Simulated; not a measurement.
# GaAs (F-43m): zone-centre modes under pressure, part 2 of 3

Aim: how do the optical modes of GaAs (F-43m) move with volume?

DFT LDA, scalar-relativistic, plane waves, PAW; PAW set soft_1.

So far. Step 3 (Tight relaxation): The forces vanish by symmetry and the pressure is 0.003 GPa, within the tolerances set. The cell now holds 21.99 Å³/atom.

### Step 4. Modes at rest

The modes at rest are the reference of the series, and the response to a field gives the dielectric tensor and the Born charges.

File input.yaml:

```yaml
crystal:
  lattice:
    - [0.0, 2.8015629866, 2.8015629866]
    - [2.8015629866, 0.0, 2.8015629866]
    - [2.8015629866, 2.8015629866, 0.0]
  atoms:
    - { symbol: Ga, position: [0.0, 0.0, 0.0] }
    - { symbol: As, position: [0.75, 0.75, 0.75] }
kpoints:
  mp_grid: { grid: [12, 12, 12] }
hamiltonian:
  xc: lda
  pseudopotentials: { kind: paw, paw: { folder: soft_1 }, xc_functional: pbe }
scf:
  occupations: { method: fixed }
output:
  eigenvalues: true
phonons:
  method: dfpt
  dielectric: true
  rigid_motions: translations
  raman: true
```

Launch:

```
$ dft run input.yaml --threads 4 --pin off --max-ram 10240MiB --backend cpu --events-out ev --progress --plain --runs-dir out
```

Numbers of over 12 decimals in the logs are rounded to 6 here.

The log of the run:

```text
[...]
Crystal: 2 atoms, lattice volume = 43.978 Å³
Basis set: ecut = 420 eV, 869 PW (Γ), exchange–correlation on 54×54×54 points (8 copies of the dense FFT grid, shifted against one another)
Bands: 18, of which v1, the nominal top of the filled ones, is band 14 counted from 1 (13 counted from 0)
Symmetry: 24 space group operations
k-points: 280 of 1728 (irreducible under 4 space group operations, time reversal used)
[...]
SCF iter   1: F=—  HF=-8481.460944 eV  |F-HF|=—  |Δ(HF+E_count)|=         —  Δρ=4.26e-2  dr2=5.02e-1  ethr=3.10e-3  ⟨swp⟩=4.8  Hψ=21946  notcnv=0  defer=501
[...]
SCF iter   9: F=-8481.307065 eV  HF=-8481.307065 eV  |F-HF|=5.46e-12  |Δ(HF+E_count)|=   2.06e-9  Δρ=3.02e-7  dr2=1.23e-11  ethr=1.00e-12  ⟨swp⟩=6.4  Hψ=34064  notcnv=0
SCF 1 converged in 9 iterations: F = -8481.307065 eV  dr2 = 1.23e-11
[...]
NSCF: frozen V_eff on 1 k-points
DFPT response loops at Γ: preconditioner auto → none (the input reference at scf.mixing.eps_inf says where Resta's filter doesn't serve); β = 0.50; Broyden in place of MSR1
── the response to a field inside a basis, on 14×14×14 k-points: an SCF that follows is theirs, and a resumed run solves both again ──
Bands: 15, of which v1, the nominal top of the filled ones, is band 14 counted from 1 (13 counted from 0)
k-points: 280
[...]
Eigensolver: Dense (280 Hₖ)
SCF iter   1: F=—  HF=-8481.306118 eV  |F-HF|=—  |Δ(HF+E_count)|=         —  Δρ=1.17e-4  dr2=2.81e-6  ethr=1.00e-1
[...]
SCF iter   6: F=-8481.306117 eV  HF=-8481.306117 eV  |F-HF|=1.82e-12  |Δ(HF+E_count)|=  3.64e-12  Δρ=1.66e-7  dr2=5.21e-12  ethr=1.03e-12
SCF 1 converged in 6 iterations: F = -8481.306117 eV  dr2 = 5.21e-12
[...]
WARN: field response: ε∞ stands inside a basis, on 14×14×14 points; the force constants stand on the 12×12×12 k-mesh, whose period is 9.25 times the interband length at k = (0.0000, 0.0000, 0.0000), direct gap 0.491 eV, under 14: take them and everything formed from them as unconverged, and compare with a denser kpoints.mp_grid
SCF converged after 9 iterations
Free energy (F): -8481.307065 eV
[...]
Internal energy: -8481.307065 eV  (E = F + TS)
E sigma→0 (E₀):  -8481.307065 eV
Fermi energy:    7.973429 eV
[...]
--- Band table (eV; the first three rows and the last of 280) ---
  k-point 0: bands = [... 10 lower, -5.0041, 7.9734, 7.9734, 7.9734, 8.4643, 11.6703, 11.6703, 11.6703]
  k-point 1: bands = [... 10 lower, -4.9191, 6.7216, 7.8541, 7.8541, 9.3220, 11.8241, 11.8455, 11.8455]
  k-point 2: bands = [... 10 lower, -4.6716, 5.1862, 7.5752, 7.5752, 9.5716, 12.2349, 12.2349, 12.6351]
  k-point 279: bands = [... 10 lower, -2.3308, 1.1749, 4.2908, 4.4814, 12.6277, 12.6370, 13.3642, 13.9450]
--- Phonons (Γ-DFPT): 2 representative perturbations + reference, on 280 of 1728 k-points (Σ response iterations 6) ---
  k mesh reduced under 4 symmetry operations, with k and −k counted as one. Each operation leaves every solved perturbation unchanged. A smaller set is not considered because the run solves the response to a homogeneous field
  ASR residual: 2.265e-4 → 0.000e0 eV/Å²; symmetrization residual: 1.739e-6 eV/Å²
  ASR residual per site (eV/Å²): 2.27e-4 7.12e-5
  Γ frequencies (cm⁻¹): 0.00 0.00 0.00 268.79 268.79 268.79
  ε∞ (high-frequency dielectric tensor):
       13.968459    -0.000000     0.000000
       -0.000000    13.968459     0.000000
        0.000000     0.000000    13.968459
  ε⁰ (static dielectric tensor: ions relaxed, cell fixed):
       15.788972    -0.000000     0.000000
       -0.000000    15.788972     0.000000
        0.000000     0.000000    15.788972
  ε⁰ − ε∞ (ionic part):
        1.820514    -0.000000    -0.000000
       -0.000000     1.820514     0.000000
       -0.000000     0.000000     1.820514
  softest optical mode at Γ: 268.79 cm⁻¹; the repairs (sum rule, projections) moved no ω² at Γ by more than (0.96 cm⁻¹)²
  Born effective charges Z* (e; rows j = field, columns β = displacement):
    site 0:
         2.06041    0.00000   -0.00000
        -0.00000    2.06041    0.00000
        -0.00000    0.00000    2.06041
    site 1:
        -2.06041   -0.00000    0.00000
         0.00000   -2.06041   -0.00000
         0.00000   -0.00000   -2.06041
  Z* charge neutrality: 1.907e-5 e pre-enforcement
  solved inside a basis spanned on kpoints, on 14×14×14 k-points transformed towards the longest dipole: ε∞ is read to err by 4.0e-2, Z* by 1.6e-2 e (field_mesh: kpoints solves on kpoints); Z* is corrected for what the basis lacks
  Raman tensors (in the event stream and the table raman_tensors.tsv): an entry may err by 1.6e-2 Å², one of the second-order susceptibility by 1.4e-1 pm/V (basis, points and sum rule); their sum over the sites missed zero by 3.252e-5 Å² ahead of its enforcement
  optical modes at Γ without the LO–TO term, one row a degenerate level:
      ω (cm⁻¹)  modes    IR ((D/Å)²/amu)  static Raman (Å⁴/amu)  depolarisation
        268.79      3             8.1360              3572.9858           0.750
  optical modes at Γ + LO–TO along q̂ = [1.0000, 0.0000, 0.0000]:
      ω (cm⁻¹)  modes    IR ((D/Å)²/amu)  static Raman (Å⁴/amu)  depolarisation
        268.79      2             5.4240              2381.9905           0.750
        285.77      1             2.7120              2193.4643           0.750
  optical modes at Γ + LO–TO along q̂ = [0.0000, 1.0000, 0.0000]:
      ω (cm⁻¹)  modes    IR ((D/Å)²/amu)  static Raman (Å⁴/amu)  depolarisation
        268.79      2             5.4240              2381.9905           0.750
        285.77      1             2.7120              2193.4643           0.750
  optical modes at Γ + LO–TO along q̂ = [0.0000, 0.0000, 1.0000]:
      ω (cm⁻¹)  modes    IR ((D/Å)²/amu)  static Raman (Å⁴/amu)  depolarisation
        268.79      2             5.4240              2381.9905           0.750
        285.77      1             2.7120              2193.4643           0.750
```

Wall time 6.2 min (4 threads of Arm Neoverse V1, shared host); peak memory 2 GiB.

This step gave:

```yaml
sum_rule_residual_before_enforcement: 2.27e-4 eV/Å²
miss_of_the_charge_sum_rule: 1.91e-5 e
estimated_error_of_the_dielectric_tensor: 0.03978
estimated_error_of_the_born_charges: 0.01560 e
point_group: -43m
highest_optical_mode_at_the_zone_centre_no_lo_to_term: 268.8 cm⁻¹
lowest_optical_zone_centre_mode: 268.8 cm⁻¹
mean_high_frequency_dielectric_constant: 13.97
largest_born_charge_third_of_the_trace: 2.060 e
mean_static_dielectric_constant: 15.79
top_of_the_zone_centre_spectrum_with_the_field: 285.8 cm⁻¹
```

Without the LO-TO term. Patterns of degenerate modes are one choice out of their space. Modes at Γ, with each element's share of the kinetic energy:

| mode | frequency (cm⁻¹) | symmetry | Ga % | As % |
| --- | --- | --- | --- | --- |
| 1 | 0.0 | acoustic | 48 | 52 |
| 2 | 0.0 | acoustic | 48 | 52 |
| 3 | 0.0 | acoustic | 48 | 52 |
| 4 | 268.8 | T2 | 52 | 48 |
| 5 | 268.8 | T2 | 52 | 48 |
| 6 | 268.8 | T2 | 52 | 48 |

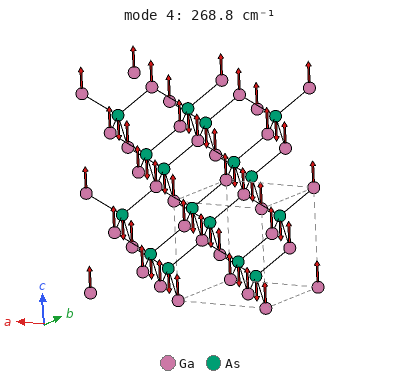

Displacement patterns of mode 4 at Γ; arrows are exaggerated. Bonds to atoms that aren't drawn are left out. 2×1×2 conventional cells are drawn. Some periodic images of atoms are drawn too.

Optical modes at the zone centre, without and with the macroscopic field of the longitudinal modes; each column is sorted by frequency, so a row need not hold one and the same mode. Modes with and without the field, by row:

| rank among optical modes | no field (cm⁻¹) | q along (1, 0, 0) (cm⁻¹) |
| --- | --- | --- |
| 1 | 268.8 | 268.8 |
| 2 | 268.8 | 268.8 |
| 3 | 268.8 | 285.8 |

Born charge (rows field, columns displacement) (e), principal values of the symmetric part by kind of site:

| atom | atoms with these values | low | middle | high | mean |
| --- | --- | --- | --- | --- | --- |
| Ga1 | 1 | 2.06 | 2.06 | 2.06 | 2.06 |
| As2 | 1 | -2.06 | -2.06 | -2.06 | -2.06 |

In full for As2:

```
-2.06  0.00  0.00
 0.00 -2.06  0.00
 0.00  0.00 -2.06
```

High-frequency dielectric tensor:

```
13.97  0.00  0.00
 0.00 13.97  0.00
 0.00  0.00 13.97
```

Static dielectric tensor (ions relaxed, fixed cell):

```
15.79  0.00  0.00
 0.00 15.79  0.00
 0.00  0.00 15.79
```

Transverse modes. Lines of the infrared spectrum (strongest = 100):

| position (cm⁻¹) | label | relative intensity |
| --- | --- | --- |
| 269 | T2 | 100 |

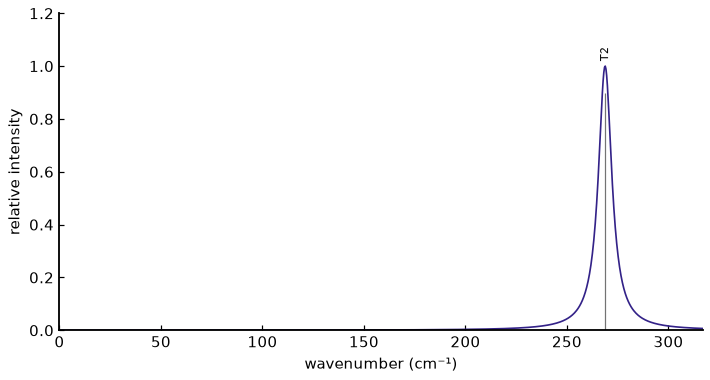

The infrared spectrum, broadened with Lorentzians of width 8 cm⁻¹; bars mark the lines.

Activity x (w_L - w)^4 (n + 1)/w, 532 nm, 300 K; the tensors are static ones, while 532 nm light lies above the computed direct gap, where resonance would change the heights; modes without the macroscopic field alone. Raman lines, with heights relative to the strongest:

| position (cm⁻¹) | label | relative intensity |
| --- | --- | --- |
| 269 | T2 | 100 |

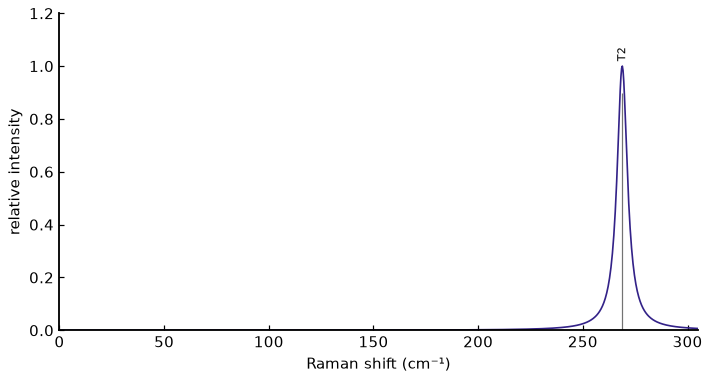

The Raman spectrum, broadened with Lorentzians of width 6 cm⁻¹; bars mark the lines.

Before it was imposed, the acoustic sum rule was missed by 2.3e-4 eV/Å² and the charge sum rule by 1.9e-5 e. Small misses are needed for a sound result but don't prove that mesh and cutoff are converged. The lowest optical mode is real, 269 cm⁻¹.

The log warns of the k mesh: “the force constants stand on the 12×12×12 k-mesh, whose period is 9.25 times the interband length at k = (0.0000, 0.0000, 0.0000), direct gap 0.491 eV, under 14: take them and everything formed from them as unconverged”. So the frequencies of this run count as unconverged too.

### Step 5. Ground state of a member: 1.06 times the volume at rest

The cell is set to 1.06 times the volume at rest; symmetry leaves nothing else free, so this is a single point.

input.yaml, the sections that differ from step 4:

```yaml
crystal:
  lattice:
    - [0.0, 2.8565095439, 2.8565095439]
    - [2.8565095439, 0.0, 2.8565095439]
    - [2.8565095439, 2.8565095439, 0.0]
  atoms:
    - { symbol: Ga, position: [0.0, 0.0, 0.0] }
    - { symbol: As, position: [0.75, 0.75, 0.75] }
scf:
  occupations: { method: gaussian, width: 0.02 }
output:
  forces: true
  stress: true
  eigenvalues: true
# kpoints, hamiltonian: as in step 4
# phonons: removed
```

The log of the run:

```text
[...]
Crystal: 2 atoms, lattice volume = 46.616 Å³
Basis set: ecut = 420 eV, 941 PW (Γ)
Bands: 18, of which v1, the nominal top of the filled ones, is band 14 counted from 1 (13 counted from 0)
Symmetry: 24 space group operations
[...]
k-points: 72 of 1728 (time reversal used)
[...]
SCF iter   1: F=—  HF=-8481.419964 eV  |F-HF|=—  |Δ(HF+E_count)|=         —  Δρ=4.05e-2  dr2=4.69e-1  ethr=3.10e-3  ⟨swp⟩=6.0  Hψ=6172  notcnv=0
[...]
SCF iter   8: F=-8481.274232 eV  HF=-8481.274232 eV  |F-HF|=7.48e-9  |Δ(HF+E_count)|=   1.45e-8  Δρ=3.87e-6  dr2=3.16e-9  ethr=1.38e-10  ⟨swp⟩=5.0  Hψ=5502  notcnv=0
SCF 1 converged in 8 iterations: F = -8481.274232 eV  dr2 = 3.16e-9
[...]
SCF converged after 8 iterations
Free energy (F): -8481.274232 eV
[...]
Internal energy: -8481.274230 eV  (E = F + TS)
E sigma→0 (E₀):  -8481.274231 eV
Entropy (-TS):   -0.000003 eV (-0.001 meV/atom)
Fermi energy:    7.233417 eV
[...]
--- Stress (GPa, compression-positive) ---
       -3.773803      -0.000000       0.000000
       -0.000000      -3.773803       0.000000
        0.000000       0.000000      -3.773803
  P = ⅓ Tr σ = -3.7738 GPa (-37.738 kbar)
--- Band table (eV; the first three rows and the last of 72) ---
  k-point 0: bands = [... 10 lower, -5.3616, 7.2012, 7.2012, 7.2012, 7.2592, 10.8798, 10.8798, 10.8798]
  k-point 1: bands = [... 10 lower, -5.2838, 5.8610, 7.0928, 7.0928, 8.2543, 10.9958, 11.0417, 11.0417]
  k-point 2: bands = [... 10 lower, -5.0572, 4.4236, 6.8369, 6.8369, 8.5633, 11.4064, 11.4064, 11.6805]
  k-point 71: bands = [... 10 lower, -2.9576, 0.6472, 3.7911, 3.9805, 11.5894, 11.8184, 12.4004, 13.1423]
```

The job ended after 2.2 s (4 threads; peak memory 0.38 GiB).

Numbers from this step:

```
pressure          : -3.774 GPa
volume per atom   : 23.31 Å³
gap on the k-mesh : 0.05807 eV
```

The forces vanish by symmetry, at a pressure of -3.77 GPa.

### Step 6. Modes of this member: 1.06 times the volume at rest

The zone-centre modes follow for 1.06 times the volume at rest.

input.yaml: that of step 5 with these lines changed.

```diff
@@ -16,4 +16,4 @@
 output:
-  forces: true
-  stress: true
   eigenvalues: true
+phonons:
+  method: dfpt
```

The log of the run:

```text
zone centre: on kpoints.mp_grid the ground state, and the responses unless they are solved on pairs of k-points, stand on 163 of the mesh's 1728 k-points, reduced under 8 symmetry operations, with k and −k counted as one. Each operation leaves every solved displacement unchanged or reverses it
[...]
Crystal: 2 atoms, lattice volume = 46.616 Å³
Basis set: ecut = 420 eV, 941 PW (Γ), exchange–correlation on 60×60×60 points (8 copies of the dense FFT grid, shifted against one another)
Bands: 18, of which v1, the nominal top of the filled ones, is band 14 counted from 1 (13 counted from 0)
Symmetry: 24 space group operations
k-points: 163 of 1728 (irreducible under 8 space group operations, time reversal used)
[...]
SCF iter   1: F=—  HF=-8481.419955 eV  |F-HF|=—  |Δ(HF+E_count)|=         —  Δρ=4.05e-2  dr2=4.68e-1  ethr=3.10e-3  ⟨swp⟩=6.0  Hψ=14060  notcnv=0
[...]
SCF iter  10: F=-8481.274233 eV  HF=-8481.274233 eV  |F-HF|=3.64e-12  |Δ(HF+E_count)|=  3.64e-12  Δρ=7.90e-9  dr2=1.58e-14  ethr=1.00e-12  ⟨swp⟩=5.0  Hψ=12556  notcnv=0
SCF 1 converged in 10 iterations: F = -8481.274233 eV  dr2 = 1.58e-14
[...]
DFPT response loops at Γ: preconditioner auto → Kerker (q_TF=auto, 2.506 Å⁻¹) (partly filled bands, converged f_vac=0.079); β = 1.00, the filter's whole step (`scf.mixing.beta` (0.50) is not read by the response loops under this deck's `scf.mixing.preconditioner`; to damp them name `kerker` or `kerker_dos`, under which they read `scf.mixing.beta`, and type it under 1.00, their step now; both keys bind the ground state too); Broyden in place of MSR1
SCF converged after 10 iterations
Free energy (F): -8481.274233 eV
[...]
Internal energy: -8481.274230 eV  (E = F + TS)
E sigma→0 (E₀):  -8481.274232 eV
Entropy (-TS):   -0.000003 eV (-0.001 meV/atom)
Fermi energy:    7.233421 eV
[...]
--- Band table (eV; the first three rows and the last of 163) ---
  k-point 0: bands = [... 10 lower, -5.3616, 7.2012, 7.2012, 7.2012, 7.2593, 10.8798, 10.8798, 10.8798]
  k-point 1: bands = [... 10 lower, -5.2838, 5.8610, 7.0928, 7.0928, 8.2543, 10.9958, 11.0417, 11.0417]
  k-point 2: bands = [... 10 lower, -5.0572, 4.4236, 6.8369, 6.8369, 8.5634, 11.4064, 11.4064, 11.6805]
  k-point 162: bands = [... 10 lower, -2.9576, 0.6472, 3.7911, 3.9805, 11.5894, 11.8185, 12.4004, 13.1423]
[...]
ASR residual: 2.327e-5 → 0.000e0 eV/Å²; symmetrization residual: 3.265e-6 eV/Å²
  ASR residual per site (eV/Å²): 2.33e-5 1.11e-6
  Γ frequencies (cm⁻¹): 0.00 0.00 0.00 249.40 249.40 249.40
  non-analytic LO–TO correction: not included (Born effective charges unavailable; polar crystals: no LO–TO splitting at Γ)
```

The job ended after 15 s (4 threads; peak memory 0.7 GiB; 57 s of CPU time).

This step gave:

```yaml
gap_on_the_k_mesh: 0.05808 eV
sum_rule_residual_before_enforcement: 2.33e-5 eV/Å²
highest_optical_mode_at_the_zone_centre_no_lo_to_term: 249.4 cm⁻¹
lowest_optical_zone_centre_mode: 249.4 cm⁻¹
```

Without the LO-TO term. Patterns of degenerate modes are one choice out of their space. Modes at Γ, with each element's share of the kinetic energy:

| mode | frequency (cm⁻¹) | symmetry | Ga % | As % |
| --- | --- | --- | --- | --- |
| 1 | 0.0 | acoustic | 48 | 52 |
| 2 | 0.0 | acoustic | 48 | 52 |
| 3 | 0.0 | acoustic | 48 | 52 |
| 4 | 249.4 | T2 | 52 | 48 |
| 5 | 249.4 | T2 | 52 | 48 |
| 6 | 249.4 | T2 | 52 | 48 |

The optical mode without the LO-TO term lies at 249.4 cm⁻¹.

### Step 7. Ground state of a member: 0.9 times the volume at rest

The cell is set to 0.9 times the volume at rest; symmetry leaves nothing else free, so this is a single point.

input.yaml, the sections that differ from step 6:

```yaml
crystal:
  lattice:
    - [0.0, 2.7048793238, 2.7048793238]
    - [2.7048793238, 0.0, 2.7048793238]
    - [2.7048793238, 2.7048793238, 0.0]
  atoms:
    - { symbol: Ga, position: [0.0, 0.0, 0.0] }
    - { symbol: As, position: [0.75, 0.75, 0.75] }
output:
  forces: true
  stress: true
  eigenvalues: true
# kpoints, hamiltonian, scf: as in step 6
# phonons: removed
```

The log of the run:

```text
[...]
Crystal: 2 atoms, lattice volume = 39.580 Å³
Basis set: ecut = 420 eV, 749 PW (Γ)
Bands: 18, of which v1, the nominal top of the filled ones, is band 14 counted from 1 (13 counted from 0)
Symmetry: 24 space group operations
[...]
k-points: 72 of 1728 (time reversal used)
[...]
--- Band table (eV; the first three rows and the last of 72) ---
  k-point 0: bands = [... 10 lower, -4.3140, 9.4995, 9.4995, 9.4995, 10.8175, 13.2101, 13.2102, 13.2102]
  k-point 1: bands = [... 10 lower, -4.2133, 8.3359, 9.3575, 9.3575, 11.4695, 13.4125, 13.4125, 13.4605]
  k-point 2: bands = [... 10 lower, -3.9229, 6.6421, 9.0318, 9.0318, 11.5382, 13.8506, 13.8506, 14.5480]
  k-point 71: bands = [... 10 lower, -1.1017, 2.2115, 5.2740, 5.4627, 14.2060, 14.6564, 15.2304, 15.5103]
[key lines of the parts left out:]
SCF converged after 7 iterations
Free energy (F): -8481.182812 eV
Fermi energy:    10.042347 eV
P = ⅓ Tr σ = 9.9814 GPa (99.814 kbar)
```

Wall time 1.8 s (4 threads); peak memory 0.37 GiB.

This step gave:

```
pressure          : 9.981 GPa
gap on the k-mesh : 1.086 eV
volume per atom   : 19.79 Å³
```

The forces vanish by symmetry, at a pressure of 9.98 GPa.

(Continued in part 3 of 3.)

[Logs are printed without paths, hosts, clocks, repeated set-up lines and the standing remarks that a program may print on its own settings, such as how far it seeks lower states.]

[Hosts, paths, dates, database ids (printed as entryN), source tags and the programs' standing remarks are cut or masked in the printed files.]
